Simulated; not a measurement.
# Effective band structure of Li with a Li vacancy

Wanted: the spectral function A(k,E) of Li with a Li vacancy along the parent's path.

Program: an electronic-structure code. Level of theory: DFT, PBE, plane-wave PAW, default files, scalar-relativistic. Results are calculated unless marked as measured.

## Step 1: The host crystal

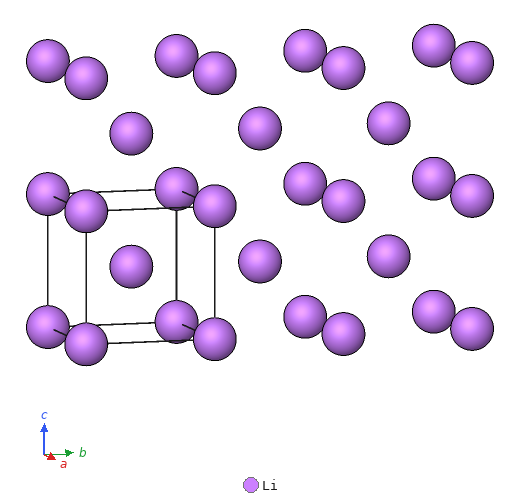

The cell as given, slightly off an axis (lithium purple). 1×3×2 cells are drawn. This picture shows the conventional cell, with its axes. Some periodic images of atoms are drawn too.

## Step 2: The host crystal

The perfect host is the reference for the supercell.

input.yaml

```yaml
crystal:
  lattice:
    - [-1.75465, 1.75465, 1.75465]
    - [1.75465, -1.75465, 1.75465]
    - [1.75465, 1.75465, -1.75465]
  atoms:
    - { symbol: Li, position: [0.0, 0.0, 0.0] }
kpoints:
  mp_grid: { grid: [16, 16, 16] }
  band_path:
    path:
      - [[0.0, 0.0, 0.0], [0.5, -0.5, 0.5], [0.0, 0.0, 0.5], [0.0, 0.0, 0.0], [0.25, 0.25, 0.25], [0.5, -0.5, 0.5]]
      - [[0.25, 0.25, 0.25], [0.0, 0.0, 0.5]]
    npoints: 11
scf:
  occupations: { method: fermi_dirac, width: 0.05 }
  n_extra_bands: 12
hamiltonian:
  xc: pbe
  pseudopotentials: { kind: paw }
output:
  forces: true
  stress: true
  dos:
    projected: true
    de: 0.05
    e_range: [-30, 12]
    nscf_kmesh: { grid: [22, 22, 22] }
  fatbands: true
```

Launch:

```
> dft run input.yaml --threads 2 --pin off --max-ram 6144MiB --backend cpu --events-out ev --progress --plain --runs-dir out
```

Numbers of over 12 decimals in the logs are rounded to 6 here.

Log:

```text
scf.n_extra_bands = 12 over 2 filled bands (N_el = 3.0): the run solves 14 bands
Engine: dft, aarch64-unknown-linux-gnu
Pseudopotentials: kind: paw
Pseudopotential: Li, paw, valence charge 3, recommended cutoff 420 eV (normal), Li.paw
Functional definition: PBE
  parameter kappa = 0.804
  parameter beta = 0.066725
  exchange = pbe_x(kappa = kappa, mu = beta*pi^2/3)
  correlation = pbe_c(beta = beta)
Crystal: 1 atoms, lattice volume = 21.609 Å³
Basis set: ecut = 420 eV, 429 PW (Γ), exchange–correlation on 48×48×48 points (8 copies of the dense FFT grid, shifted against one another)
Bands: 14, of which v1, the nominal top of the filled ones, is band 2 counted from 1 (1 counted from 0)
Symmetry: 48 space group operations
Space group: Im-3m (ITA 229), of the structure as read, at distance tolerance 2.8e-5 Å
k-points: 145 of 4096
Non-local potential: Li, projectors of the file, l = 0: 3, l = 1: 2, l = 2: 1
PAW form: soft (Blöchl's): semilocal exchange-correlation on the pseudo side does not see the compensation charge
PAW one-centre angular grid: Li, 110 points (default); XC on 64 Gauss nodes
Initial density: superposition of atomic densities (neutral atoms: chi_scale 0, normalization atom), corrected by the library's trained network
Initial wavefunctions: pseudopotential atomic-orbital guess
Functional: x = pbe(κ = 0.804, μ = 0.219515), c = pbe(β = 0.066725)
SCF iter   1: F=—  HF=-204.685345 eV  |F-HF|=—  |Δ(HF+E_count)|=         —  Δρ=1.71e-4  dr2=4.82e-6  ethr=1.77e-3  ⟨swp⟩=4.5  Hψ=10037  notcnv=0  defer=444
preconditioner: auto → none  [metal: Δε(μ)=0.037 eV  Ē_g=21.177 eV  σ=0.050 eV  W_gap=0.18  n_scr=0 (ndim 8)  ℏωp=8.0 eV  f_vac=0.000  D(μ)=0.55/eV (n_scr^D=0)]
SCF iter   2: F=—  HF=-204.685349 eV  |F-HF|=—  |Δ(HF+E_count)|=   4.29e-6  Δρ=8.89e-5  dr2=1.30e-6  ethr=1.61e-7  ⟨swp⟩=1.8  Hψ=3334  notcnv=0  defer=665
iter 3 did not close the SCF: its close was put off for the readings that it lacked (scf_convergence_deferred on its scf_iter line)
SCF iter   3: F=-204.685351 eV  HF=-204.685351 eV  |F-HF|=7.19e-9  |Δ(HF+E_count)|=   1.95e-6  Δρ=6.16e-6  dr2=4.37e-9  ethr=4.33e-8  ⟨swp⟩=2.0  Hψ=1323  notcnv=0  defer=665
iter 4 did not close the SCF: its close was put off for the readings that it lacked (scf_convergence_deferred on its scf_iter line)
SCF iter   4: F=-204.685351 eV  HF=-204.685351 eV  |F-HF|=3.52e-10  |Δ(HF+E_count)|=   5.79e-9  Δρ=1.49e-6  dr2=3.38e-10  ethr=1.46e-10  ⟨swp⟩=2.0  Hψ=1394  notcnv=0  defer=665
iter 5 did not close the SCF: its close was put off for the readings that it lacked (scf_convergence_deferred on its scf_iter line)
SCF iter   5: F=-204.685351 eV  HF=-204.685351 eV  |F-HF|=5.03e-12  |Δ(HF+E_count)|=  2.56e-10  Δρ=2.13e-7  dr2=6.55e-12  ethr=1.13e-11  ⟨swp⟩=2.4  Hψ=1376  notcnv=0  defer=665
SCF iter   6: F=-204.685351 eV  HF=-204.685351 eV  |F-HF|=5.68e-14  |Δ(HF+E_count)|=  3.07e-12  Δρ=1.28e-8  dr2=2.02e-14  ethr=1.00e-12  ⟨swp⟩=5.1  Hψ=8802  notcnv=0
SCF 1 converged in 6 iterations: F = -204.685351 eV  dr2 = 2.02e-14
  greatest PAW one-centre occupation: 1.000 electrons in one spin orbital (limit 2), on the Li atom at site 0 (counted from 0), in its partial waves of l = 0
NSCF: frozen V_eff on 68 k-points
NSCF: frozen V_eff on 328 k-points
SCF converged after 6 iterations
Free energy (F): -204.685351 eV
Harris-Foulkes:  -204.685351 eV  (|F-HF|=5.68e-14)
Internal energy: -204.681052 eV  (E = F + TS)
E sigma→0 (E₀):  -204.683202 eV
Entropy (-TS):   -0.004299 eV (-4.299 meV/atom)
Fermi energy:    0.813785 eV
--- Per-component energies (eV) ---
  E_band       = -92.106247
  E_kinetic    = 20.986787
  E_local      = -134.098705  (includes V_loc(G=0)·N_el)
  E_nonlocal   = -33.271349
  E_hartree    = 39.869055
  E_xc         = -9.966159
  E_vxc        = -12.825539  (∫ρ·V_xc dr)
  E_paw        = -21.003096  (= ΣΔE_a)
  E_vpaw       = -12.635561  (= ΣTr[D̂ρ^β])
  E_aug_tail   = 0.000010  (compensation charges beyond the density's cutoff)
  E_ewald      = -67.197595
  E_smearing   = -0.004299  (= −TS)
  E_closure    = 0.000000  (closes the sum)
  Σ components = -204.685351   (vs F -204.685351, Δ=0.00e0)
--- Forces (eV/Å), atoms counted from 1 ---
  atom   1  Li     0.00000000     0.00000000     0.00000000
  max |Σ_I F_I| component: 1.13e-32 eV/Å
--- Stress (GPa, compression-positive) ---
       -0.801731      -0.000000      -0.000000
       -0.000000      -0.801731      -0.000000
        0.000000       0.000000      -0.801731
  P = ⅓ Tr σ = -0.8017 GPa (-8.017 kbar)
--- Band table (eV; the first three rows and the last of 145) ---
  k-point 0: bands = [-45.8010, -2.6642, 14.7741, 14.7741, 14.7741, 19.4125, ... 8 higher]
  k-point 1: bands = [-45.8004, -2.5918, 14.2973, 14.4185, 14.6528, 18.3081, ... 8 higher]
  k-point 2: bands = [-45.7988, -2.3746, 12.9069, 13.6564, 14.3081, 17.3094, ... 8 higher]
  k-point 144: bands = [-45.7756, 6.1205, 6.1205, 6.1205, 8.3209, 8.3209, ... 8 higher]
```

It took 2.8 s on 2 threads of Arm Neoverse V1, shared host; peak memory 0.29 GiB.

Numbers from this step:

| Property | Result |
| --- | --- |
| free energy | -204.6854 eV |
| energy at zero smearing | -204.6832 eV |
| smearing term TS | 0.004299 eV |
| Fermi energy | 0.8138 eV |
| symmetry operations | 48 |
| pressure | -0.8017 GPa |
| zero of energy | Fermi level |
| share of occupied states in no projected shell | 0.0876 of the occupied states in the window |
| DOS at the Fermi level | 0.4841 states/eV/cell |

The electronic bands at the labelled points (eV, zero at the Fermi level; # counts the bands kept):

```tsv
point	#1	#2	#3
Γ	-3.49	13.95	13.95
H	5.29	5.29	5.29
N	0.26	3.03	9.91
Γ	-3.49	13.95	13.95
P	3.26	3.26	3.26
H	5.29	5.29	5.29
jump to P	3.26	3.26	3.26
N	0.26	3.03	9.91
```

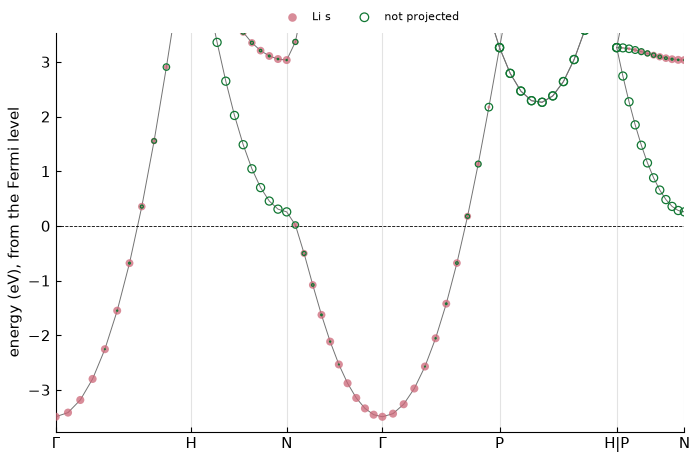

Electronic bands along the path; dots are coloured as in the legend, and their area grows with the weight.

Maxima picked by a test of local sharpness, so broad peaks and shoulders can be missing; peaks within 0.45 eV of a curve's cut are left out. Valence peaks, by row:

```tsv
photon energy (eV)	binding energy (eV)	height (% of the maximum within 13 eV)	main shell	its share (%)
21.2	0.6	100	Li 2s	97.55
150	0.6	100	Li 2s	99.5
400	0.6	100	Li 2s	99.84
1487	0.65	100	Li 2s	99.96
9252	0.65	100	Li 2s	99.99
```

The spectra weight each projected shell by its atomic cross section (Dirac–Hartree–Slater) and angular factor, for unpolarised light with the analyser at 54.7° from the beam. Broadening, on top of any smearing of the DOS itself: a Gaussian of 0.35 eV and a Lorentzian of 0.2 eV plus 0.08 times the binding energy (full widths), Fermi edge at 20 K. Curves are cut 10 eV under the photon energy, above any shell that the free atom's threshold puts out of reach, or at the lower edge of the window: 5 eV at 21.2 eV, 5 eV at 150 eV, 5 eV at 400 eV, 5 eV at 1486.7 eV and 5 eV at 9251.7 eV. Dipole terms alone, which is rough above 3 keV; no background, satellites or final-state effects.

How the area divides among the shells (%):

```tsv
shell	21.2 eV	150 eV	400 eV	1486.7 eV	9251.7 eV
Li 2s	98.5	99.7	99.9	100.0	100.0
Li 2p*	1.5	0.3	0.1	0.0	0.0
```

At the Fermi level the DOS is 0.48 states/eV a cell.

## Step 3: Relaxing the atoms

System of this step: Li. The cell holds 15 atoms: 15 Li. Cell: a = 7.648 Å, b = 7.648 Å, c = 7.648 Å, α = 118.3°, β = 80.9°, γ = 118.3°. It derives from Li. How the cell was made: vacancy; removed: Li. Nearest the centre at fractional (0.375, 0.250, 0.375): Li9 at 3.04 Å, Li2 at 3.04 Å, Li4 at 3.04 Å, Li3 at 3.04 Å, Li7 at 3.04 Å, Li5 at 3.04 Å, Li14 at 3.04 Å, Li11 at 3.04 Å.

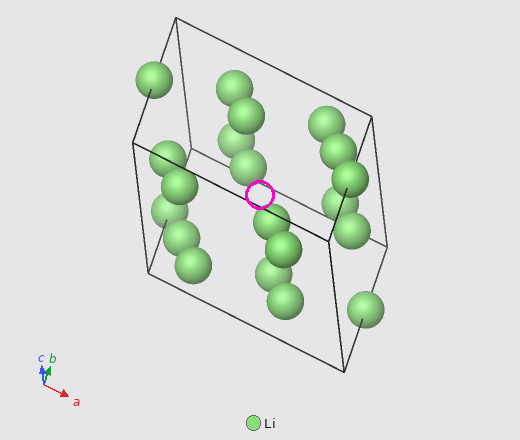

The cell of this step (lithium green). A ring marks the centre wherever it is empty. Some periodic images of atoms are drawn too.

Atoms near a foreign or missing neighbour move off the ideal sites, so they are relaxed first.

input.yaml

```yaml
crystal:
  lattice:
    - [-5.26395, 5.26395, 1.75465]
    - [5.26395, -1.75465, 5.26395]
    - [1.75465, 5.26395, -5.26395]
  atoms:
    - { symbol: Li, position: [0.0, 0.0, 0.0] }
    - { symbol: Li, position: [0.5, 0.0, 0.5] }
    - { symbol: Li, position: [0.4375, 0.125, 0.9375] }
    - { symbol: Li, position: [0.3125, 0.375, 0.8125] }
    - { symbol: Li, position: [0.25, 0.5, 0.25] }
    - { symbol: Li, position: [0.1875, 0.625, 0.6875] }
    - { symbol: Li, position: [0.125, 0.75, 0.125] }
    - { symbol: Li, position: [0.0625, 0.875, 0.5625] }
    - { symbol: Li, position: [0.9375, 0.125, 0.4375] }
    - { symbol: Li, position: [0.875, 0.25, 0.875] }
    - { symbol: Li, position: [0.8125, 0.375, 0.3125] }
    - { symbol: Li, position: [0.75, 0.5, 0.75] }
    - { symbol: Li, position: [0.6875, 0.625, 0.1875] }
    - { symbol: Li, position: [0.625, 0.75, 0.625] }
    - { symbol: Li, position: [0.5625, 0.875, 0.0625] }
kpoints:
  mp_grid: { grid: [4, 6, 4] }
scf:
  occupations: { method: fermi_dirac, width: 0.05 }
  n_extra_bands: 17
hamiltonian:
  xc: pbe
  pseudopotentials: { kind: paw }
output:
  forces: true
relax:
  f_tol: 0.04
  max_steps: 40
```

Log:

```text
[...]
Crystal: 15 atoms, lattice volume = 345.741 Å³
Basis set: ecut = 420 eV, 6775 PW (Γ), exchange–correlation on 108×108×108 points (8 copies of the dense FFT grid, shifted against one another)
Bands: 40, of which v1, the nominal top of the filled ones, is band 23 counted from 1 (22 counted from 0)
Symmetry: 4 space group operations
[...]
k-points: 34 of 96
[...]
SCF iter   1: F=—  HF=-3069.598669 eV  |F-HF|=—  |Δ(HF+E_count)|=         —  Δρ=4.97e-4  dr2=1.91e-3  ethr=1.77e-3  ⟨swp⟩=10.1  Hψ=8491  notcnv=0  defer=55
[...]
SCF iter   6: F=-3069.600073 eV  HF=-3069.600074 eV  |F-HF|=6.45e-7  |Δ(HF+E_count)|=   7.17e-7  Δρ=6.41e-6  dr2=9.79e-7  ethr=8.55e-9  ⟨swp⟩=1.0  Hψ=2692  notcnv=0
SCF 1 converged in 6 iterations: F = -3069.600073 eV  dr2 = 9.79e-7
[...]
relax step   1: F+E_penalty+E_count = -3069.60007344 eV  Δ(F+E_penalty+E_count) = +0.000e0 eV  max|allowed force component| = 1.262e-1 eV/Å  Δτ_max = 0.0000 Å  (6 SCF iters, dr2 threshold 4.00e-5 eV, accepted)
[...]
iter 1 solved again at ethr=9.69e-5 eV; its pass at ethr=3.10e-3 eV (dr2=4.36e-2 eV) is discarded
[...]
SCF iter   6: F=-3069.654806 eV  HF=-3069.654806 eV  |F-HF|=4.73e-9  |Δ(HF+E_count)|=   2.79e-8  Δρ=9.04e-7  dr2=1.07e-8  ethr=2.22e-10  ⟨swp⟩=3.0  Hψ=3071  notcnv=0
SCF 2 converged in 6 iterations: F = -3069.654806 eV  dr2 = 1.07e-8
[...]
relax step   2: F+E_penalty+E_count = -3069.65480555 eV  Δ(F+E_penalty+E_count) = -5.473e-2 eV  max|allowed force component| = 3.645e-2 eV/Å  Δτ_max = 0.1169 Å  (6 SCF iters, accepted)
SCF iter   1: F=—  HF=-3069.670397 eV  |F-HF|=—  |Δ(HF+E_count)|=         —  Δρ=8.78e-4  dr2=1.76e-2  ethr=2.79e-4  ⟨swp⟩=4.0  Hψ=3366  notcnv=0  defer=168
[...]
SCF iter   6: F=-3069.666085 eV  HF=-3069.666085 eV  |F-HF|=1.55e-8  |Δ(HF+E_count)|=   3.36e-9  Δρ=2.96e-6  dr2=9.60e-8  ethr=2.22e-10  ⟨swp⟩=3.6  Hψ=3128  notcnv=0
SCF 3 converged in 6 iterations: F = -3069.666085 eV  dr2 = 9.60e-8
relax step   3: F+E_penalty+E_count = -3069.66608503 eV  Δ(F+E_penalty+E_count) = -1.128e-2 eV  max|allowed force component| = 1.760e-2 eV/Å  Δτ_max = 0.0623 Å  (6 SCF iters, accepted)
SCF iter   1: F=—  HF=-3069.672340 eV  |F-HF|=—  |Δ(HF+E_count)|=         —  Δρ=5.95e-4  dr2=7.15e-3  ethr=3.97e-4  ⟨swp⟩=3.8  Hψ=3337  notcnv=0  defer=177
[...]
SCF iter   6: F=-3069.670745 eV  HF=-3069.670745 eV  |F-HF|=1.28e-8  |Δ(HF+E_count)|=   2.18e-8  Δρ=1.85e-6  dr2=4.14e-8  ethr=2.22e-10  ⟨swp⟩=3.0  Hψ=3007  notcnv=0
SCF 4 converged in 6 iterations: F = -3069.670745 eV  dr2 = 4.14e-8
relax step   4: F+E_penalty+E_count = -3069.67074516 eV  Δ(F+E_penalty+E_count) = -4.660e-3 eV  max|allowed force component| = 4.810e-3 eV/Å  Δτ_max = 0.0589 Å  (6 SCF iters, accepted)
SCF converged after 6 iterations
Free energy (F): -3069.670745 eV
[...]
Internal energy: -3069.606517 eV  (E = F + TS)
E sigma→0 (E₀):  -3069.638631 eV
Entropy (-TS):   -0.064228 eV (-4.282 meV/atom)
Fermi energy:    0.644346 eV
[...]
--- Forces (eV/Å), atoms counted from 1 ---
  atom   1  Li    -0.00163402     0.00085832    -0.00163402
  atom   2  Li    -0.00480952     0.00208683    -0.00480952
  atom   3  Li     0.00241665     0.00256077     0.00395611
  atom   4  Li    -0.00241665    -0.00256077    -0.00395611
  atom   5  Li     0.00480952    -0.00208683     0.00480952
  atom   6  Li    -0.00206532     0.00184075     0.00292310
  atom   7  Li     0.00269620     0.00042866     0.00269620
  atom   8  Li    -0.00292310    -0.00184075     0.00206532
  atom   9  Li     0.00395611     0.00256077     0.00241665
  atom  10  Li     0.00000000    -0.00000000     0.00000000
  atom  11  Li    -0.00395611    -0.00256077    -0.00241665
  atom  12  Li     0.00163402    -0.00085832     0.00163402
  atom  13  Li     0.00292310     0.00184075    -0.00206532
  atom  14  Li    -0.00269620    -0.00042866    -0.00269620
  atom  15  Li     0.00206532    -0.00184075    -0.00292310
  max |Σ_I F_I| component: 4.34e-19 eV/Å
--- Relaxed structure (4 steps of the walk, 4 accepted, 0 SCFs on fresh bases) ---
  F+E_penalty+E_count = -3069.67074516 eV   max|allowed force component| = 4.810e-3 eV/Å
  atoms:
    - { symbol: Li, position: [-0.013524, -0.00624236, -0.013524] }
    - { symbol: Li, position: [0.503443, 0.00908473, 0.503443] }
    - { symbol: Li, position: [0.434221, 0.138715, 0.963310] }
    - { symbol: Li, position: [0.315779, 0.361285, 0.786690] }
    - { symbol: Li, position: [0.246557, 0.490915, 0.246557] }
    - { symbol: Li, position: [0.187706, 0.645754, 0.703647] }
    - { symbol: Li, position: [0.140136, 0.773529, 0.140136] }
    - { symbol: Li, position: [0.046353, 0.854246, 0.562294] }
    - { symbol: Li, position: [0.963310, 0.138715, 0.434221] }
    - { symbol: Li, position: [0.875000, 0.25, 0.875] }
    - { symbol: Li, position: [0.786690, 0.361285, 0.315779] }
    - { symbol: Li, position: [0.763524, 0.506242, 0.763524] }
    - { symbol: Li, position: [0.703647, 0.645754, 0.187706] }
    - { symbol: Li, position: [0.609864, 0.726471, 0.609864] }
    - { symbol: Li, position: [0.562294, 0.854246, 0.046353] }
```

The job ended after 37 s (2 threads; peak memory 0.73 GiB; 74 s of CPU time).

This run has no spin polarisation although its electron count is odd.

Relaxation path:

```tsv
step	energy less that of the first step (eV)	largest force component (eV/Å)
1	0.0000	0.1262
2	-0.0547	0.0365
3	-0.0660	0.0176
4	-0.0707	0.0048
```

Forces are held to the 4 operations that the run works with; a distortion that breaks them can't arise in this run.

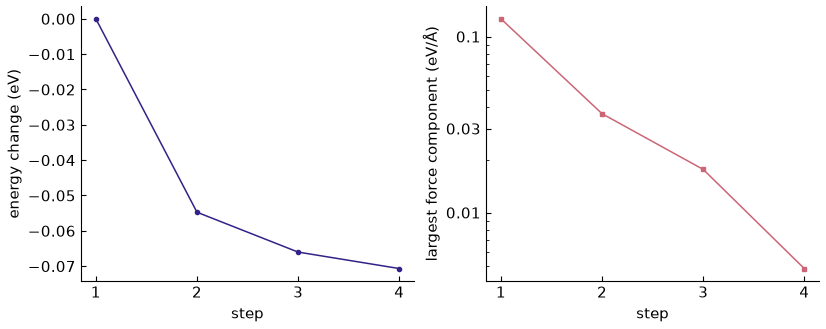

Energy and largest force along the relaxation.

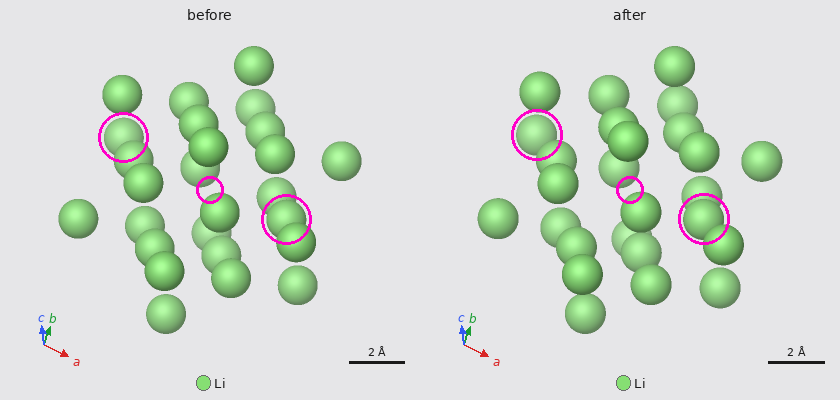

Before and after: the atoms that start within 5 Å of the centre. Li11, which moves most, is ringed if it is among them. A ring with no atom in it marks the empty centre.

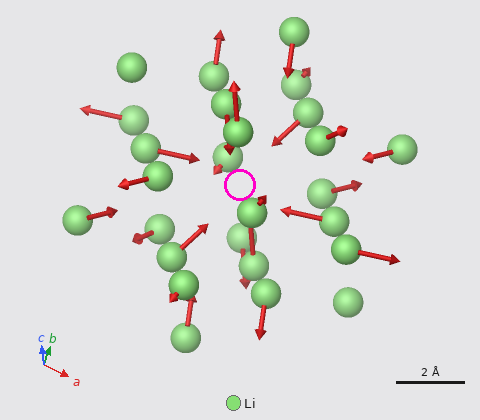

Displacements in the relaxation near the centre, exaggerated; the longest in the cell stands for 0.18 Å. A ring marks the centre wherever it is empty.

The atoms that moved most (Å):

```tsv
atom	dx	dy	dz	length
Li11	0.069	-0.095	-0.135	0.179
Li4	-0.135	-0.095	0.069	0.179
Li9	-0.069	0.095	0.135	0.179
Li3	0.135	0.095	-0.069	0.179
Li14	-0.071	-0.118	-0.071	0.155
Li7	0.071	0.118	0.071	0.155
Li8	-0.025	-0.050	-0.136	0.147
Li15	-0.136	-0.050	-0.025	0.147
```

This step gave:

- free energy: -3069.6707 eV
- energy at zero smearing: -3069.6386 eV
- smearing term TS: 0.06423 eV
- Fermi energy: 0.6443 eV
- symmetry operations: 4

The relaxation ends 4.7 meV an atom lower, with a largest force component of 0.0048 eV/Å.

(Part 1 of 2 ends here.)

[Logs are printed without paths, hosts, clocks, repeated set-up lines and the standing remarks that a program may print on its own settings, such as how far it seeks lower states.]

[Hosts, paths, dates, database ids (printed as entryN), source tags and the programs' standing remarks are cut or masked in the printed files.]

[Maps of the electrostatic potential energy from the program leave out the sawtooth potential of an applied field or a dipole correction, so their vacuum need not be flat; work functions include it.]
